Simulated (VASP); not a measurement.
# The band structure of CaRu₂P₂

CaRu₂P₂, tetragonal, space group I4/mmm (No. 139), a = 4.054 Å and c = 9.715 Å. These bands were calculated in VASP with the rev-vdW-DF2 functional (7 × 7 × 7 k-points). Zero is the Fermi level.

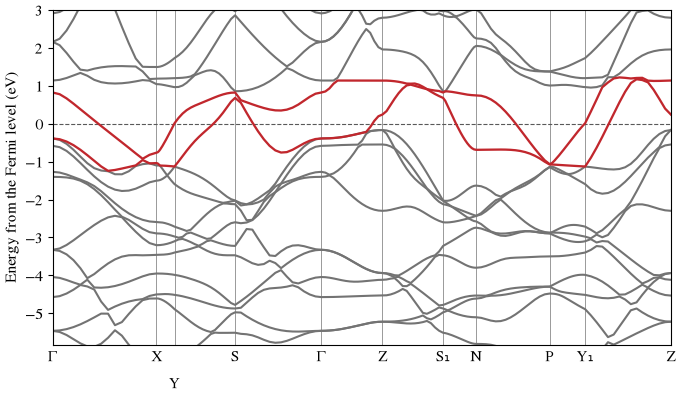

Two bands cross the Fermi level on these lines, so there is no gap. The lowest of them runs from −1.24 eV between X and Γ (about 47 % of the way from X) to 1.17 eV between Z and Y₁ (about 40 % of the way from Z). Another, higher up, runs from −1.07 eV at P to 1.22 eV between Y₁ and Z (about 40 % of the way from Y₁). The run leaves out spin–orbit coupling, which splits some of these bands by up to a few tenths of an eV.

Cost of the run (VASP, SCF and bands, rev-vdW-DF2, CaP2Ru2, 5 atoms, k-mesh 7×7×7, cutoff 400 eV): 56 s of wall time on 4 MPI ranks of Intel Xeon 6975P-C (Granite Rapids), shared host.
